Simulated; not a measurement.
## Collinear magnetic orders of EuCo2Ge2

A self-consistent run ends on one state, which hangs on the start. Several orders of EuCo2Ge2 are therefore started and their energies compared.

Program: an electronic-structure code. Level of theory: PBEsol with U = 6 eV on Eu f; plane-wave spin-polarised DFT, collinear, default PAW files, self-consistent single point. Results are calculated unless marked as measured.

### 1. The structure

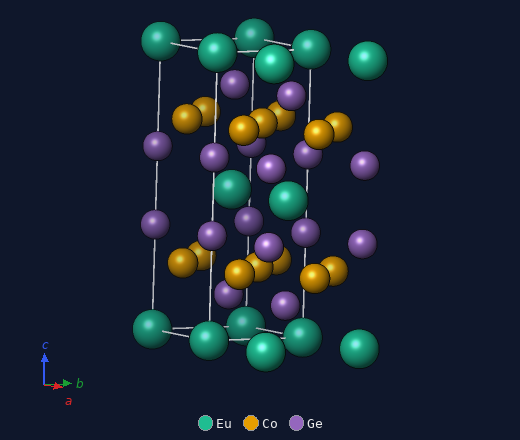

The cell as given, slightly off an axis (europium teal, cobalt orange, germanium purple). 2×1×1 cells are drawn. This picture shows the conventional cell, with its axes. Some periodic images of atoms are drawn too.

### 2. Start 1: ferro +++

The first start has every moment pointing the same way.

File input.yaml:

```yaml
crystal:
  lattice:
    - [-1.98628058, 1.98628058, 5.2534941]
    - [1.98628058, -1.98628058, 5.2534941]
    - [1.98628058, 1.98628058, -5.2534941]
  atoms:
    - { symbol: Eu, position: [0.0, 0.0, 0.0], spin: 7.0 }
    - { symbol: Co, position: [0.75, 0.25, 0.5], spin: 2.0 }
    - { symbol: Co, position: [0.25, 0.75, 0.5], spin: 2.0 }
    - { symbol: Ge, position: [0.36384348, 0.36384348, 0.0] }
    - { symbol: Ge, position: [0.63615652, 0.63615652, 0.0] }
magnetization:
  spin_polarized: true
kpoints:
  mp_grid: { grid: [14, 14, 14] }
hamiltonian:
  xc: pbesol
  hubbard:
    sites: [{ species: Eu, l: f, u_eff: 6.0 }]
    projectors: ortho-atomic
scf:
  occupations: { method: fermi_dirac, width: 0.1 }
  lower_state_search: "off"
checkpoint:
  write: ground.run
  compress: false
  write_wavefunctions: false
  write_every: 100000
```

The run is started by

```bash
$ dft run input.yaml --threads 4 --pin off --max-ram 8192MiB --backend cpu --events-out ev --progress --plain --runs-dir out
```

Numbers of over 12 decimals in the logs are rounded to 6 here.

Output:

```text
basis.fft_grid_basis auto: the FFT boxes are laid along the combinations [[1, 0, 1], [0, 1, 1], [0, 0, 1]] of the cell's own vectors, 3.973, 3.973 and 5.957 Å long. The dense box has 27×27×40 points. Along the cell's own vectors, as sized, it would have 40×40×40, 2.19 times as many. Of the 16 symmetry operations that the crystal satisfies within crystal.symmetry.tolerance (time reversal apart; of a slab, those that k [...]
Engine: dft, aarch64-unknown-linux-gnu
Pseudopotentials: kind: paw
Pseudopotential: Eu, paw, valence charge 17, recommended cutoff 420 eV (normal), Eu.paw
Pseudopotential: Co, paw, valence charge 17, recommended cutoff 420 eV (normal), Co.paw
Pseudopotential: Ge, paw, valence charge 14, recommended cutoff 420 eV (normal), Ge.paw
Functional definition: PBEsol
  exchange = pbesol_x
  correlation = pbesol_c
Crystal: 5 atoms, lattice volume = 82.907 Å³
Basis set: ecut = 420 eV, 1621 PW (Γ), FFT grids on a1+a3, a2+a3, a3
Bands: 54, of which v1, the nominal top of the filled ones, is band 40 counted from 1 (39 counted from 0)
Symmetry: 16 space group operations
Space group: I4/mmm (ITA 139), of the structure as read, at distance tolerance 4.4e-5 Å
Magnetic group: BNS 139.531 (UNI 1191), of the structure as read, at distance tolerance 4.4e-5 Å
k-points: 244 of 2744
Non-local potential: Eu, projectors of the file, l = 0: 3, l = 1: 2, l = 2: 2, l = 3: 3
Non-local potential: Co, projectors of the file, l = 0: 3, l = 1: 2, l = 2: 3, l = 3: 1
Non-local potential: Ge, projectors of the file, l = 0: 2, l = 1: 2, l = 2: 3, l = 3: 1
PAW form: soft (Blöchl's): semilocal exchange-correlation on the pseudo side does not see the compensation charge
PAW frozen core: Eu, regenerated for the run's functional, and the local potential with it (the file was generated under x = pbe(κ = 0.804, μ = 0.219515), c = pbe(β = 0.066725))
PAW frozen core: Co, regenerated for the run's functional, and the local potential with it (the file was generated under x = pbe(κ = 0.804, μ = 0.219515), c = pbe(β = 0.066725))
PAW frozen core: Ge, regenerated for the run's functional, and the local potential with it (the file was generated under x = pbe(κ = 0.804, μ = 0.219515), c = pbe(β = 0.066725))
PAW one-centre angular grid: Eu, 590 points (default); XC on 64 Gauss nodes
PAW one-centre angular grid: Co, 590 points (default); XC on 64 Gauss nodes
PAW one-centre angular grid: Ge, 590 points (default); XC on 64 Gauss nodes
Initial density: superposition of atomic densities (chi_scale 0.1, normalization cell)
Starting moments: Σ|m| = 11 μB on 3 of 5 sites
Initial wavefunctions: pseudopotential atomic-orbital guess
Functional: x = pbesol(κ = 0.804, μ = 0.123457), c = pbesol(β = 0.046)
SCF iter   1: F=—  HF=-27357.997942 eV  |F-HF|=—  |Δ(HF+E_count)|=         —  Δρ=2.23e-1 (↑2.23e-1 ↓2.08e-1)  dr2=1.24e1  dr2_m=3.30e1  M=8.711 μB ∫|m|=8.941 μB  β_m=0.30  ethr=3.10e-3  ⟨swp⟩=5.7  Hψ=99206  notcnv=0  defer=94
preconditioner: auto → Kerker (q_TF=auto, 2.706 Å⁻¹)  [metal: Δε(μ)=0.002 eV  Ē_g=15.941 eV  σ=0.100 eV  W_gap=0.01  n_scr=32 (ndim 8)  ℏωp=31.9 eV  f_vac=0.000  D(μ)=2.85/eV (n_scr^D=24)]
spin=Collinear: Kerker preconditioning applied to the charge; magnetization (m = ρ↑ − ρ↓) channel mixes plain (no charge-response kernel on spin).
SCF iter   2: F=—  HF=-27358.645772 eV  |F-HF|=—  |Δ(HF+E_count)|=   6.48e-1  Δρ=1.66e-1 (↑1.66e-1 ↓1.23e-1)  dr2=2.49e0  dr2_m=1.52e1  M=8.933 μB ∫|m|=9.233 μB  β_m=0.30  ethr=3.10e-3  ⟨swp⟩=3.1  Hψ=49406  notcnv=0  defer=2321
SCF iter   3: F=—  HF=-27359.129206 eV  |F-HF|=—  |Δ(HF+E_count)|=   4.83e-1  Δρ=1.09e-1 (↑1.09e-1 ↓1.01e-1)  dr2=2.25e0  dr2_m=8.15e0  M=8.410 μB ∫|m|=8.717 μB  β_m=0.30  ethr=3.10e-3  ⟨swp⟩=2.2  Hψ=40487  notcnv=0  defer=2418
SCF iter   4: F=—  HF=-27359.201964 eV  |F-HF|=—  |Δ(HF+E_count)|=   7.28e-2  Δρ=7.16e-2 (↑6.55e-2 ↓7.16e-2)  dr2=3.25e-1  dr2_m=3.52e0  M=8.272 μB ∫|m|=8.591 μB  β_m=0.30  ethr=2.85e-3  ⟨swp⟩=3.0  Hψ=42623  notcnv=0  defer=2424
SCF iter   5: F=—  HF=-27359.631097 eV  |F-HF|=—  |Δ(HF+E_count)|=   4.29e-1  Δρ=7.54e-2 (↑7.54e-2 ↓5.35e-2)  dr2=5.15e-1  dr2_m=3.10e0  M=8.191 μB ∫|m|=8.517 μB  β_m=0.30  ethr=4.11e-4  ⟨swp⟩=3.3  Hψ=59579  notcnv=0  defer=2463
SCF iter   6: F=—  HF=-27359.481122 eV  |F-HF|=—  |Δ(HF+E_count)|=   1.50e-1  Δρ=4.49e-2 (↑4.49e-2 ↓4.06e-2)  dr2=4.91e-2  dr2_m=1.38e0  M=7.997 μB ∫|m|=8.315 μB  β_m=0.30  ethr=4.11e-4  ⟨swp⟩=3.6  Hψ=53976  notcnv=0  defer=2443
SCF iter   7: F=—  HF=-27359.552327 eV  |F-HF|=—  |Δ(HF+E_count)|=   7.12e-2  Δρ=3.71e-2 (↑2.75e-2 ↓3.71e-2)  dr2=9.68e-2  dr2_m=7.90e-1  M=7.798 μB ∫|m|=8.101 μB  β_m=0.30  ethr=6.21e-5  ⟨swp⟩=2.6  Hψ=49933  notcnv=0  defer=2427
SCF iter   8: F=—  HF=-27359.582328 eV  |F-HF|=—  |Δ(HF+E_count)|=   3.00e-2  Δρ=2.92e-2 (↑2.70e-2 ↓2.92e-2)  dr2=7.61e-3  dr2_m=5.99e-1  M=7.705 μB ∫|m|=7.996 μB  β_m=0.30  ethr=6.21e-5  ⟨swp⟩=2.3  Hψ=36966  notcnv=0  defer=2358
SCF iter   9: F=—  HF=-27359.617400 eV  |F-HF|=—  |Δ(HF+E_count)|=   3.51e-2  Δρ=2.46e-2 (↑2.25e-2 ↓2.46e-2)  dr2=5.97e-3  dr2_m=4.21e-1  M=7.613 μB ∫|m|=7.884 μB  β_m=0.30  ethr=9.63e-6  ⟨swp⟩=2.1  Hψ=44379  notcnv=0  defer=2351
SCF iter  10: F=—  HF=-27359.641132 eV  |F-HF|=—  |Δ(HF+E_count)|=   2.37e-2  Δρ=2.01e-2 (↑2.01e-2 ↓1.99e-2)  dr2=3.33e-4  dr2_m=3.04e-1  M=7.534 μB ∫|m|=7.787 μB  β_m=0.30  ethr=7.56e-6  ⟨swp⟩=1.8  Hψ=33859  notcnv=0  defer=2340
[...]
spin-set hold released at iteration 11 (site moments contracting): the magnetisation degrees of freedom join the quasi-Newton model from the next iteration; the mixer history was flushed
[...]
SCF iter  14: F=—  HF=-27359.713948 eV  |F-HF|=—  |Δ(HF+E_count)|=   2.24e-3  Δρ=5.21e-3 (↑3.26e-3 ↓5.21e-3)  dr2=2.35e-2  dr2_m=6.87e-3  M=7.103 μB ∫|m|=7.206 μB  β_m=0.64  ethr=2.27e-7  ⟨swp⟩=3.8  Hψ=69229  notcnv=0  defer=2320
SCF iter  15: F=—  HF=-27359.713751 eV  |F-HF|=—  |Δ(HF+E_count)|=   1.97e-4  Δρ=2.13e-3 (↑1.01e-3 ↓2.13e-3)  dr2=3.21e-3  dr2_m=1.13e-3  M=7.091 μB ∫|m|=7.188 μB  β_m=0.82  ethr=2.27e-7  ⟨swp⟩=2.6  Hψ=49949  notcnv=0  defer=2292
SCF iter  16: F=—  HF=-27359.713960 eV  |F-HF|=—  |Δ(HF+E_count)|=   2.09e-4  Δρ=5.13e-4 (↑2.72e-4 ↓5.13e-4)  dr2=2.81e-4  dr2_m=2.58e-5  M=7.074 μB ∫|m|=7.179 μB  β_m=0.68  ethr=2.27e-7  ⟨swp⟩=2.2  Hψ=44240  notcnv=0  defer=2292
SCF iter  17: F=—  HF=-27359.713914 eV  |F-HF|=—  |Δ(HF+E_count)|=   4.53e-5  Δρ=1.08e-4 (↑1.08e-4 ↓1.05e-4)  dr2=5.26e-6  dr2_m=6.75e-6  M=7.071 μB ∫|m|=7.179 μB  β_m=0.66  ethr=2.27e-7  ⟨swp⟩=2.1  Hψ=37794  notcnv=0  defer=2292
SCF iter  18: F=—  HF=-27359.713919 eV  |F-HF|=—  |Δ(HF+E_count)|=   4.46e-6  Δρ=8.52e-5 (↑8.52e-5 ↓5.57e-5)  dr2=7.89e-6  dr2_m=1.74e-6  M=7.071 μB ∫|m|=7.179 μB  β_m=0.83  ethr=6.66e-9  ⟨swp⟩=2.5  Hψ=42277  notcnv=0  defer=2292
SCF iter  19: F=—  HF=-27359.713921 eV  |F-HF|=—  |Δ(HF+E_count)|=   2.28e-6  Δρ=8.01e-5 (↑8.01e-5 ↓6.08e-5)  dr2=1.17e-5  dr2_m=2.52e-7  M=7.071 μB ∫|m|=7.179 μB  β_m=0.70  ethr=6.66e-9  ⟨swp⟩=2.5  Hψ=42351  notcnv=0  defer=2292
iter 20 met the thresholds in force, and the SCF goes on: an eigenvalue changes by 1.36 meV, over its tolerance of 0.50 meV (output.eigenvalues, Limitations)
SCF iter  20: F=-27359.713920 eV  HF=-27359.713920 eV  |F-HF|=9.27e-8  |Δ(HF+E_count)|=   8.71e-7  Δρ=1.05e-5 (↑1.05e-5 ↓3.98e-6)  dr2=6.42e-8  dr2_m=2.96e-8  M=7.070 μB ∫|m|=7.179 μB  β_m=0.72  ethr=1.27e-10  ⟨swp⟩=11.0  Hψ=118207  notcnv=0
SCF iter  21: F=-27359.713920 eV  HF=-27359.713920 eV  |F-HF|=1.88e-7  |Δ(HF+E_count)|=   2.81e-8  Δρ=9.51e-6 (↑9.51e-6 ↓9.19e-6)  dr2=2.16e-7  dr2_m=2.35e-9  M=7.070 μB ∫|m|=7.179 μB  β_m=0.77  ethr=8.12e-11  ⟨swp⟩=2.0  Hψ=42115  notcnv=0
SCF iter  22: F=-27359.713920 eV  HF=-27359.713920 eV  |F-HF|=7.37e-8  |Δ(HF+E_count)|=   9.64e-9  Δρ=5.79e-6 (↑5.63e-6 ↓5.79e-6)  dr2=8.09e-8  dr2_m=6.43e-10  M=7.070 μB ∫|m|=7.179 μB  ethr=8.12e-11  ⟨swp⟩=1.8  Hψ=60171  notcnv=0
SCF 1 converged in 22 iterations: F = -27359.713920 eV  dr2 = 8.09e-8
  greatest PAW one-centre occupation: 1.001 electrons in one spin orbital (limit 2), on the Co atom at site 2 (counted from 0), in its partial waves of l = 1
SCF converged after 22 iterations
an eigenvalue changed by more than its tolerance at an iteration that met the thresholds in force, so the SCF went on 1 time: the last check found none over its tolerance
Magnetization: 7.0702 μB (43.0351 up, 35.9649 down)
Absolute magnetization: 7.1790 μB (∫|ρ↑−ρ↓|, with the PAW one-centre terms)
Spin contamination: 0.1189 ħ² per cell (⟨S²⟩ above its minimum at these occupations)
Per-site moments (μB) at R_I (Å): [(6.874614, 1.300339), (-0.011109, 0.956439), (-0.011109, 0.956439), (-0.00626571, 0.956439), (-0.00626571, 0.956439)]
Free energy (F): -27359.713920 eV
Harris-Foulkes:  -27359.713920 eV  (|F-HF|=7.37e-8)
Internal energy: -27359.622698 eV  (E = F + TS)
E sigma→0 (E₀):  -27359.668309 eV
Entropy (-TS):   -0.091222 eV (-18.244 meV/atom)
Fermi energy:    14.300624 eV
--- Per-component energies (eV) ---
  E_band       = -702.527982
  E_kinetic    = 1491.940369
  E_local      = -13241.782373  (includes V_loc(G=0)·N_el)
  E_nonlocal   = 2237.758680
  E_hartree    = 5705.488667
  E_xc         = -644.506418
  E_vxc        = -745.054327  (∫ρ·V_xc dr)
  E_hubbard    = 0.314064  (on-site DFT+U / exact-exchange correction)
  E_vhub       = -20.128819  (the Hubbard potential's part of the band-sum identity)
  E_paw        = -13217.521750  (= ΣΔE_a)
  E_vpaw       = -1836.209499  (= ΣTr[D̂ρ^β])
  E_aug_tail   = 0.000655  (compensation charges beyond the density's cutoff)
  E_ewald      = -9694.114135
  E_core_change = 2.799542  (= ΣΔE_core)
  E_smearing   = -0.091222  (= −TS)
  E_closure    = 0.000000  (closes the sum)
  Σ components = -27359.713920   (vs F -27359.713920, Δ=0.00e0)
Occupation matrices written to <dir>
```

Elapsed: 88 s, on 4 threads of Arm Neoverse V1, shared host; peak memory 1.8 GiB.

Site moment by atom:

```tsv
atom	site moment (μB)
Eu1	6.87
Co2	-0.01
Co3	-0.01
Ge4	-0.01
Ge5	-0.01
```

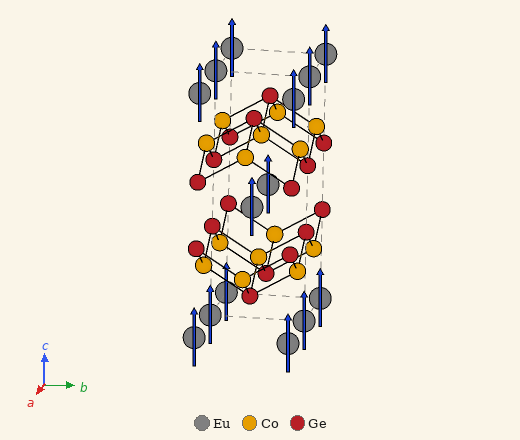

Site moment as arrows, the longest 6.87 μB. Up and down stand for the sign. Arrows give size and sign along the axis of quantisation, drawn up and down the page. 2×1×1 conventional cells are drawn. Some periodic images of atoms are drawn too.

The run ends ferromagnetic, with moments up to 6.87 μB; some typed moments fell under 0.15 μB.

### 3. Order 2, typed as ferri ++−

Opposed moments come next; the k mesh has the same density, so that energies compare.

input.yaml: that of step 2 with these lines changed.

```diff
@@ -8,3 +8,3 @@
     - { symbol: Co, position: [0.75, 0.25, 0.5], spin: 2.0 }
-    - { symbol: Co, position: [0.25, 0.75, 0.5], spin: 2.0 }
+    - { symbol: Co, position: [0.25, 0.75, 0.5], spin: -2.0 }
     - { symbol: Ge, position: [0.36384348, 0.36384348, 0.0] }
```

Output:

```text
[...]
Crystal: 5 atoms, lattice volume = 82.907 Å³
Basis set: ecut = 420 eV, 1621 PW (Γ), FFT grids on a1+a3, a2+a3, a3
Bands: 54, of which v1, the nominal top of the filled ones, is band 40 counted from 1 (39 counted from 0)
Symmetry: 8 space group operations
[...]
k-points: 244 of 2744 (time reversal used)
[...]
Starting moments: Σ|m| = 11 μB on 3 of 5 sites
[...]
SCF iter   1: F=—  HF=-27358.084993 eV  |F-HF|=—  |Δ(HF+E_count)|=         —  Δρ=2.36e-1 (↑2.36e-1 ↓1.90e-1)  dr2=1.13e1  dr2_m=3.28e1  M=7.332 μB ∫|m|=9.024 μB  β_m=0.30  ethr=3.10e-3  ⟨swp⟩=5.5  Hψ=100011  notcnv=0  defer=188
[...]
SCF iter  26: F=-27359.713920 eV  HF=-27359.713920 eV  |F-HF|=1.05e-8  |Δ(HF+E_count)|=   1.36e-8  Δρ=3.48e-6 (↑3.48e-6 ↓3.05e-6)  dr2=1.28e-8  dr2_m=4.29e-9  M=7.070 μB ∫|m|=7.179 μB  ethr=1.27e-10  ⟨swp⟩=10.5  Hψ=99175  notcnv=0
SCF 1 converged in 26 iterations: F = -27359.713920 eV  dr2 = 1.28e-8
[...]
SCF converged after 26 iterations
Magnetization: 7.0703 μB (43.0351 up, 35.9649 down)
Absolute magnetization: 7.1790 μB (∫|ρ↑−ρ↓|, with the PAW one-centre terms)
[...]
Per-site moments (μB) at R_I (Å): [(6.874627, 1.300339), (-0.011117, 0.956439), (-0.011089, 0.956439), (-0.00626752, 0.956439), (-0.00626752, 0.956439)]
Free energy (F): -27359.713920 eV
[...]
Internal energy: -27359.622700 eV  (E = F + TS)
E sigma→0 (E₀):  -27359.668310 eV
Entropy (-TS):   -0.091220 eV (-18.244 meV/atom)
Fermi energy:    14.300666 eV
[...]
Occupation matrices written to <dir>
```

Elapsed: 2.7 min, on 4 threads; peak memory 1.9 GiB; 10 min of CPU time.

Site moment by atom:

```tsv
atom	site moment (μB)
Eu1	6.87
Co2	-0.01
Co3	-0.01
Ge4	-0.01
Ge5	-0.01
```

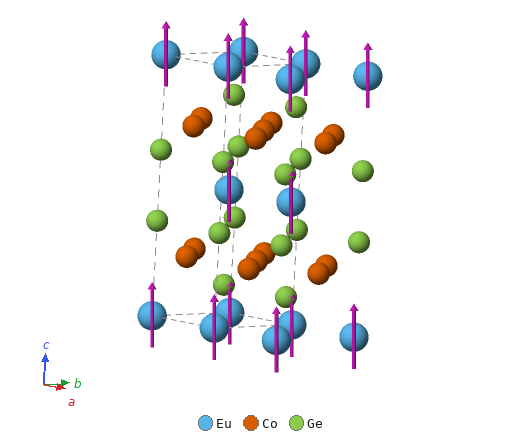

Site moment as arrows, the longest 6.87 μB. Up and down stand for the sign. Arrows give size and sign along the axis of quantisation, drawn up and down the page. 2×1×1 conventional cells are drawn. Some periodic images of atoms are drawn too.

The run ends ferromagnetic, with moments up to 6.87 μB; some typed moments fell under 0.15 μB.

### 4. Order 3, typed as antiferro q=(1/2,1/2,1/2) +−+−+−

Wavevectors q are in fractions of the reciprocal vectors of the first cell as typed.

This order needs a doubled cell of 10 atoms.

input.yaml, the sections that differ from step 3:

```yaml
crystal:
  lattice:
    - [-3.97256116, 3.97256116, 10.5069882]
    - [0.0, 0.0, 10.5069882]
    - [0.0, 3.97256116, 0.0]
  atoms:
    - { symbol: Eu, position: [0.0, 0.0, 0.0], spin: 7.0 }
    - { symbol: Eu, position: [0.5, 0.0, 0.0], spin: -7.0 }
    - { symbol: Co, position: [0.0, 0.25, 0.5], spin: 2.0 }
    - { symbol: Co, position: [0.5, 0.25, 0.5], spin: -2.0 }
    - { symbol: Co, position: [0.5, 0.75, 0.5], spin: 2.0 }
    - { symbol: Co, position: [0.0, 0.75, 0.5], spin: -2.0 }
    - { symbol: Ge, position: [0.0, 0.36384348, 0.0] }
    - { symbol: Ge, position: [0.5, 0.36384348, 0.0] }
    - { symbol: Ge, position: [0.0, 0.63615652, 0.0] }
    - { symbol: Ge, position: [0.5, 0.63615652, 0.0] }
kpoints:
  mp_grid: { grid: [7, 14, 14] }
# magnetization, hamiltonian, scf, checkpoint: as in step 3
```

Output:

```text
[...]
Crystal: 10 atoms, lattice volume = 165.813 Å³
Basis set: ecut = 420 eV, 3259 PW (Γ)
Bands: 108, of which v1, the nominal top of the filled ones, is band 79 counted from 1 (78 counted from 0)
Symmetry: 8 space group operations
[...]
k-points: 144 of 1372 (time reversal used)
[...]
Starting moments: Σ|m| = 22 μB on 6 of 10 sites
[...]
Free energy (F): -54719.425949 eV
[...]
Internal energy: -54719.243530 eV  (E = F + TS)
E sigma→0 (E₀):  -54719.334740 eV
Entropy (-TS):   -0.182420 eV (-18.242 meV/atom)
Fermi energy:    14.301055 eV
[...]
Occupation matrices written to <dir>
[key lines of the parts left out:]
SCF converged after 23 iterations
Magnetization: 0.0000 μB (79.0000 up, 79.0000 down)
```

Run time: 3.7 min. Hardware: 4 threads; peak memory 3.6 GiB; 15 min of CPU time.

Site moment by atom:

```tsv
atom	site moment (μB)
Eu1	6.87
Eu2	-6.87
Co3	0.00
Co4	0.00
Co5	0.00
Co6	0.00
Ge7	0.01
Ge8	-0.01
Ge9	0.01
Ge10	-0.01
```

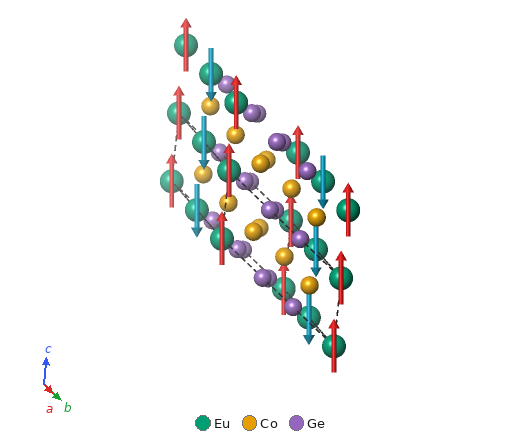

Site moment as arrows, the longest 6.87 μB. Up and down stand for the sign. Arrows give size and sign along the axis of quantisation, drawn up and down the page. The two directions have two colours. 1×1×2 cells are drawn. Some periodic images of atoms are drawn too.

The run ends antiferromagnetic, with moments up to 6.87 μB; some typed moments fell under 0.15 μB, 0.189 meV an atom above the first run in free energy.

(Continued in part 2 of 2.)

[Logs and program files are shortened in this print: banners, set-up blocks, solver, clock and traceback lines can be left out without a mark of their own.]

[Logs are printed without paths, hosts, clocks, repeated set-up lines and the standing remarks that a program may print on its own settings, such as how far it seeks lower states.]

[Hosts, paths, dates, database ids (printed as entryN), source tags and the programs' standing remarks are cut or masked in the printed files.]

[Where a cell is said to come from a database of computed structures, the database is the Materials Project.]
